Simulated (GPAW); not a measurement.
# V K-edge XANES of VInO4 (Cmcm)

How does the V K edge of VInO4 (Cmcm) move when the bonds are compressed or stretched?

Program: GPAW 26.7.0. Level of theory: X-ray absorption from dipole matrix elements to empty bands, plane-wave PAW LDA+U. Results are calculated unless marked as measured.

### 1. Starting point

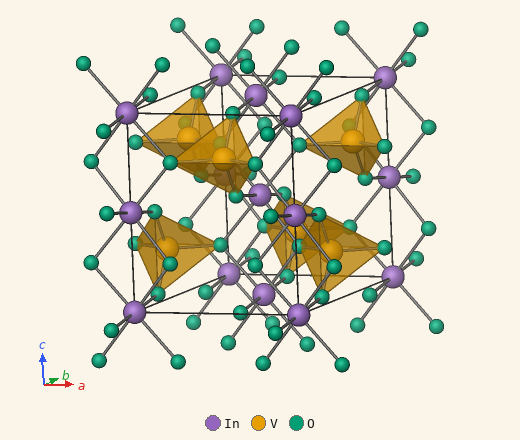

The cell as given, slightly off an axis (indium purple, vanadium orange, oxygen teal). This picture shows the conventional cell, with its axes. Some periodic images of atoms are drawn too.

Coordinates:

```cif
data_structure
_symmetry_space_group_name_H-M 'P 1'
_symmetry_Int_Tables_number 1
_cell_length_a 5.1527
_cell_length_b 5.1527
_cell_length_c 6.5920
_cell_angle_alpha 90.000
_cell_angle_beta 90.000
_cell_angle_gamma 111.969
_cell_volume 162.31
loop_
_atom_site_label
_atom_site_type_symbol
_atom_site_fract_x
_atom_site_fract_y
_atom_site_fract_z
_atom_site_occupancy
In1 In 0.00000 0.00000 0.50000 1
In2 In 0.00000 0.00000 0.00000 1
V3 V 0.36258 0.63742 0.75000 1
V4 V 0.63742 0.36258 0.25000 1
O5 O 0.26200 0.21940 0.25000 1
O6 O 0.73800 0.78060 0.75000 1
O7 O 0.21940 0.26200 0.75000 1
O8 O 0.78060 0.73800 0.25000 1
O9 O 0.74970 0.25030 0.45660 1
O10 O 0.25030 0.74970 0.95660 1
O11 O 0.25030 0.74970 0.54340 1
O12 O 0.74970 0.25030 0.04340 1
```

### 2. The field without a hole

The ground state comes first: it tells whether the system has a gap, which decides how the excited electron is treated.

scf.py reads:

```python
import numpy as np
from ase import Atoms
from ase.parallel import parprint, paropen
from gpaw import GPAW, PW, FermiDirac, Mixer, MixerDif, setup_paths
from gpaw.test import gen
setup_paths.insert(0, '.')
gen('V', name='nch1s', xcname='LDA', corehole=(1, 0, 0), write_xml=True)
from gpaw.mpi import world
world.barrier()

atoms = Atoms('In2V2O8',
    cell=[[2.8825, -4.271, 0],
     [2.8825, 4.271, 0],
     [0, 0, 6.592]],
    scaled_positions=[[0, 0, 0.5],
     [0, 0, 0],
     [0.36258, 0.63742, 0.75],
     [0.63742, 0.36258, 0.25],
     [0.262, 0.2194, 0.25],
     [0.738, 0.7806, 0.75],
     [0.2194, 0.262, 0.75],
     [0.7806, 0.738, 0.25],
     [0.7497, 0.2503, 0.4566],
     [0.2503, 0.7497, 0.9566],
     [0.2503, 0.7497, 0.5434],
     [0.7497, 0.2503, 0.0434]],
    magmoms=[0.0, 0.0, 2.0, -2.0, 0.0, 0.0, 0.0, 0.0, 0.0, 0.0, 0.0, 0.0],
    pbc=True)
atoms.calc = calc = GPAW(legacy_gpaw=True, mode=PW(500, force_complex_dtype=True), xc='LDA', setups={'V': ':d,4', 2: 'nch1s:d,4'},
    kpts={'size': (3, 3, 2), 'gamma': True}, occupations=FermiDirac(0.05),
    charge=0, mixer=MixerDif(0.05, 8, 50), maxiter=150,
    convergence={'density': 0.0001, 'eigenstates': 1e-6}, txt='scf.txt')
energy = atoms.get_potential_energy() + calc.get_reference_energy()
ef = calc.get_fermi_level()
out = dict(energy=energy, fermi=ef, forces=atoms.get_forces().tolist(), magmoms=atoms.get_magnetic_moments().tolist())
parprint(f'all-electron energy {energy:.4f} eV, Fermi level {ef:.4f} eV')
ev = np.array([[calc.get_eigenvalues(k, s) for k in range(len(calc.get_ibz_k_points()))] for s in range(calc.get_number_of_spins())])
out['homo'], out['lumo'], out['counts'] = ev[ev < ef].max(), ev[ev > ef].min(), sorted(set((ev < ef).sum((0, 2)).tolist()))
out['filled'] = (ev[:, 0] < ef).sum(1).tolist()
import json
with paropen('out.json', 'w') as f:
    json.dump(out, f)
```

Run with:

```console
> OMP_NUM_THREADS=1 mpirun -n 4 gpaw python scf.py
```

Numbers of over 12 decimals in the logs are rounded to 6 here.

The log of the run:

```text
Input parameters:
  convergence: {density: 0.0001,
                eigenstates: 1e-06}
  kpts: {gamma: True,
         size: (3, 3, 2)}
  maxiter: 150
  mixer: {backend: pulay,
          beta: 0.05,
          method: difference,
          nmaxold: 8,
          weight: 50}
  mode: {ecut: 500.0,
         force_complex_dtype: True,
         name: pw}
  occupations: {fixmagmom: False,
                name: fermi-dirac,
                width: 0.05}
  setups: {2: nch1s:d,4,
           V: :d,4}

Initialize ...

[... PAW data sets ...]

Reference energy: -387427.049059  # eV

Spin-polarized calculation.
Initial magnetic moment: 0.000000

[... convergence settings ...]
Symmetries present (total): 2
  [... symmetry matrices ...]

18 k-points: 3 x 3 x 2 Monkhorst-Pack grid + [0.000000,0.000000,1/4]
8 k-points in the irreducible part of the Brillouin zone
       k-points in crystal coordinates                weights
   0:     0.00000000    0.00000000    0.00000000          1/18
   1:     0.00000000    0.00000000    0.50000000          1/18
   2:     0.33333333   -0.33333333    0.00000000          2/18
   3:     0.33333333   -0.33333333    0.50000000          2/18
   4:     0.33333333    0.00000000    0.00000000          4/18
   5:     0.33333333    0.00000000    0.50000000          4/18
   6:     0.33333333    0.33333333    0.00000000          2/18
   7:     0.33333333    0.33333333    0.50000000          2/18

Wave functions: Plane wave expansion
  Cutoff energy: 500.000 eV
  Number of coefficients (min, max): 4094, 4145
  Pulay-stress correction: 0.000000 eV/Ang^3 (de/decut=0.000000)
  Using FFTW library
  Wavefunction extrapolation:
    Improved wavefunction reuse through dual PAW basis

Occupation numbers: Fermi-Dirac:
  width: 0.0500  # eV

Eigensolver
   Davidson(niter=2)

Densities:
  Coarse grid: 27*27*35 grid
  Fine grid: 54*54*70 grid
  Total Charge: 0.000000

Density mixing:
  Method: difference
  Backend: pulay
  Linear mixing parameter: 0.05
  old densities: 8
  Width of damping distribution: 1.1
  Damping of long wavelength oscillations: 50

[... Hamiltonian set-up ...]
Number of atoms: 12
Number of atomic orbitals: 76
Number of bands in calculation: 64
Number of valence electrons: 100
Bands to converge: occupied

... initialized

Initializing position-dependent things.

Density initialized from atomic densities
Creating initial wave functions:
  64 bands from LCAO basis set

                 O

                V
            O    O  O

         In
              O
            O      O
               V
         In
              O

Atomic positions and initial magnetic moments

Positions:
   0 In     0.000000    0.000000    3.296000    ( 0.0000,  0.0000,  0.0000)
   1 In     0.000000    0.000000    0.000000    ( 0.0000,  0.0000,  0.0000)
   2 V      2.882500    1.173842    4.944000    ( 0.0000,  0.0000,  2.0000)
   3 V      2.882500   -1.173842    1.648000    ( 0.0000,  0.0000, -2.0000)
   4 O      1.387636   -0.181945    1.648000    ( 0.0000,  0.0000,  0.0000)
   5 O      4.377364    0.181945    4.944000    ( 0.0000,  0.0000,  0.0000)
   6 O      1.387636    0.181945    4.944000    ( 0.0000,  0.0000,  0.0000)
   7 O      4.377364   -0.181945    1.648000    ( 0.0000,  0.0000,  0.0000)
   8 O      2.882500   -2.132937    3.009907    ( 0.0000,  0.0000,  0.0000)
   9 O      2.882500    2.132937    6.305907    ( 0.0000,  0.0000,  0.0000)
  10 O      2.882500    2.132937    3.582093    ( 0.0000,  0.0000,  0.0000)
  11 O      2.882500   -2.132937    0.286093    ( 0.0000,  0.0000,  0.0000)

Unit cell:
           periodic     x           y           z      points  spacing
  1. axis:    yes    2.882500   -4.271000    0.000000    27     0.1770
  2. axis:    yes    2.882500    4.271000    0.000000    27     0.1770
  3. axis:    yes    0.000000    0.000000    6.592000    35     0.1883

  Lengths:   5.152693   5.152693   6.592000
[...]
iter:  19   -86.245301c  -3.85  -3.28    +0.0000
iter:  20   -86.244415c  -4.42  -3.04    +0.0000
iter:  21   -86.244484c  -5.08  -3.76    +0.0000
iter:  22   -86.244528c  -4.89  -3.67    +0.0000
iter:  23   -86.244519c  -6.34c -3.66    +0.0000
iter:  24   -86.244484c  -5.91  -3.76    +0.0000
iter:  25   -86.244484c  -6.91c -4.58c   +0.0000

Converged after 25 iterations.

Dipole moment: (-0.000000, 0.000000, 0.000000) |e|*Ang

Total magnetic moment: (0.000000, 0.000000, 0.000000)
Local magnetic moments:
   0 In ( 0.000000,  0.000000,  0.000000)
   1 In ( 0.000000,  0.000000,  0.000000)
   2 V  ( 0.000000,  0.000000,  0.000004)
   3 V  ( 0.000000,  0.000000, -0.000004)
   4 O  ( 0.000000,  0.000000,  0.000000)
   5 O  ( 0.000000,  0.000000, -0.000000)
   6 O  ( 0.000000,  0.000000, -0.000000)
   7 O  ( 0.000000,  0.000000,  0.000000)
   8 O  ( 0.000000,  0.000000,  0.000001)
   9 O  ( 0.000000,  0.000000, -0.000001)
  10 O  ( 0.000000,  0.000000, -0.000001)
  11 O  ( 0.000000,  0.000000,  0.000001)

Energy contributions relative to reference atoms: (reference = -387427.049059)

Kinetic:        +78.611283
Potential:      -86.392401
External:        +0.000000
XC:             -78.277829
Entropy (-ST):   -0.000000
Local:           -0.185536
SIC:             +0.000000
--------------------------
Free energy:    -86.244484
Extrapolated:   -86.244484

Spin contamination: 0.000008 electrons
Showing only first 2 kpts
                      Up                     Down
 Kpt  Band  Eigenvalues  Occupancy  Eigenvalues  Occupancy
  0    48      2.00957    1.00000      2.00957    1.00000
  0    49      2.21635    1.00000      2.21635    1.00000
  0    50      5.84709    0.00000      5.84709    0.00000
  0    51      5.92803    0.00000      5.92803    0.00000

  1    48      2.07826    1.00000      2.07826    1.00000
  1    49      2.07828    1.00000      2.07828    1.00000
  1    50      6.08680    0.00000      6.08680    0.00000
  1    51      6.08681    0.00000      6.08681    0.00000

Fermi level: 3.53364

Gap: 3.248 eV
Transition (v -> c):
  (s=1, k=0, n=49, [0.00, 0.00, 0.00]) -> (s=0, k=6, n=50, [0.33, 0.33, 0.00])
Direct/indirect transitions are different
Direct gap: 3.384 eV
Transition at: (s=1->0, k=2, n=49, [0.33, -0.33, 0.00])

Forces in eV/Ang:
  0 In    0.00000   -0.00000    0.00000
  1 In    0.00000   -0.00000   -0.00000
  2 V     0.00000    0.34050   -0.00026
  3 V     0.00000   -0.34050    0.00026
  4 O     0.26997   -0.33749    0.00743
  5 O    -0.26997    0.33749   -0.00743
  6 O     0.26997    0.33749   -0.00743
  7 O    -0.26997   -0.33749    0.00743
  8 O     0.00000    0.15830   -0.57954
  9 O     0.00000   -0.15814   -0.58698
 10 O     0.00000   -0.15830    0.57954
 11 O     0.00000    0.15814    0.58698
Scalar-relativistic atomic LDA calculation for V (Vanadium, Z=23)
Core hole in 1s state (1s occupation: 2.0)
600 radial gridpoints.
|------------------------------------------------|
|------------------------------------------------|
[... the atom generator's iteration count ...]

Energy contributions:
-------------------------
Kinetic:     +955.029371
XC:           -43.122236
Potential:  -1858.849044
-------------------------
Total:       -946.941909

state      eigenvalue         ekin         rmax
-----------------------------------------------
1s^2.0 :  -196.597232   257.919670        0.044
2s^2.0 :   -22.085145    45.302139        0.256
2p^6.0 :   -18.478769    44.150141        0.208
3s^2.0 :    -2.565793     9.552670        0.820
3p^6.0 :    -1.615533     8.189495        0.844
3d^3.0 :    -0.197746     4.508086        0.888
4s^2.0 :    -0.178072     0.959169        2.730
4p^0.0 :    -0.056085     0.492748        3.640
-----------------------------------------------
(units: Bohr and Hartree)

Generating PAW setup
Kinetic energy of the core from tauc = 876.584188
Cutoffs:
rc(s)=2.370
rc(p)=2.420
rc(d)=2.210
rc(vbar)=2.310
rc(comp)=2.240
rc(nct)=2.420

Kinetic energy of the core states: 871.344464
Charge: 0.0
Core electrons: 10.0
Valence electrons: 13.0
Pseudo-core charge: 0.000000
Shape function alpha=1.993
Pseudo-electron charge 4.828295
state    eigenvalue         norm
--------------------------------
3s(2) :    -2.565793     0.236428
4s(2) :    -0.178072     1.003464
3p(6) :    -1.615533     0.171625
4p(0) :    -0.056085     0.989693
3d(3) :    -0.197746     0.439587
*d    :     0.802254
--------------------------------

Diagonalizing with gridspacing h=0.050

state   all-electron     PAW
-------------------------------
3s:      -2.565793    -2.566150
3p:      -1.615533    -1.616425
3d:      -0.197746    -0.198316
*f:                    0.067119
-------------------------------
all-electron energy -387513.2935 eV, Fermi level 3.5336 eV
```

Run time: 55 s. Hardware: 4 MPI ranks of Arm Neoverse V1, shared host; peak memory 0.35 GiB; 3.7 min of CPU time.

The mesh shows a gap of 3.25 eV, so the hole is first treated in a charged cell, without the excited electron.

### 3. Reference energy of the cell

The photon energy needs a difference of total energies, so the cell and mesh of the coming hole run are first run without a hole.

Changes to scf.py since step 2:

```diff
@@ -29,3 +29,3 @@
 atoms.calc = calc = GPAW(legacy_gpaw=True, mode=PW(500, force_complex_dtype=True), xc='LDA', setups={'V': ':d,4', 2: 'nch1s:d,4'},
-    kpts={'size': (3, 3, 2), 'gamma': True}, occupations=FermiDirac(0.05),
+    kpts={'size': (3, 3, 3), 'gamma': True}, occupations=FermiDirac(0.02),
     charge=0, mixer=MixerDif(0.05, 8, 50), maxiter=150,
```

The log of the run:

```text
Input parameters:
  convergence: {density: 0.0001,
                eigenstates: 1e-06}
  kpts: {gamma: True,
         size: (3, 3, 3)}
  maxiter: 150
  mixer: {backend: pulay,
          beta: 0.05,
          method: difference,
          nmaxold: 8,
          weight: 50}
  mode: {ecut: 500.0,
         force_complex_dtype: True,
         name: pw}
  occupations: {fixmagmom: False,
                name: fermi-dirac,
[...]
4s(2) :    -0.178072     1.003464
3p(6) :    -1.615533     0.171625
4p(0) :    -0.056085     0.989693
3d(3) :    -0.197746     0.439587
*d    :     0.802254
--------------------------------

Diagonalizing with gridspacing h=0.050

state   all-electron     PAW
-------------------------------
3s:      -2.565793    -2.566150
3p:      -1.615533    -1.616425
3d:      -0.197746    -0.198316
*f:                    0.067119
-------------------------------
all-electron energy -387513.2895 eV, Fermi level 2.8564 eV
[key lines of the parts left out:]
Converged after 25 iterations.
Dipole moment: (0.000000, 0.000000, -0.000000) |e|*Ang
Free energy:    -86.240489
Fermi level: 2.85642
```

Wall time 70 s (4 MPI ranks); peak memory 0.3 GiB; 4.7 min of CPU time.

Reference energy: -387513.290 eV with the cores included.

(Continued in part 2 of 3.)

[Banner, clock and machine lines of the logs are left out without a mark of their own.]

[Logs are printed without paths, hosts, clocks, repeated set-up lines and the standing remarks that a program may print on its own settings, such as how far it seeks lower states.]

[Hosts, paths, dates, database ids (printed as entryN), source tags and the programs' standing remarks are cut or masked in the printed files.]

[Lists of maxima count a maximum above −3 eV only where it reaches 4 % of the highest in the window and stands out from its surroundings by 2 % of it (1.5 % where it reaches 55 %); shoulders and weaker maxima are passed over, and of the rest the first, up to two pre-edge ones and the few strongest are named.]
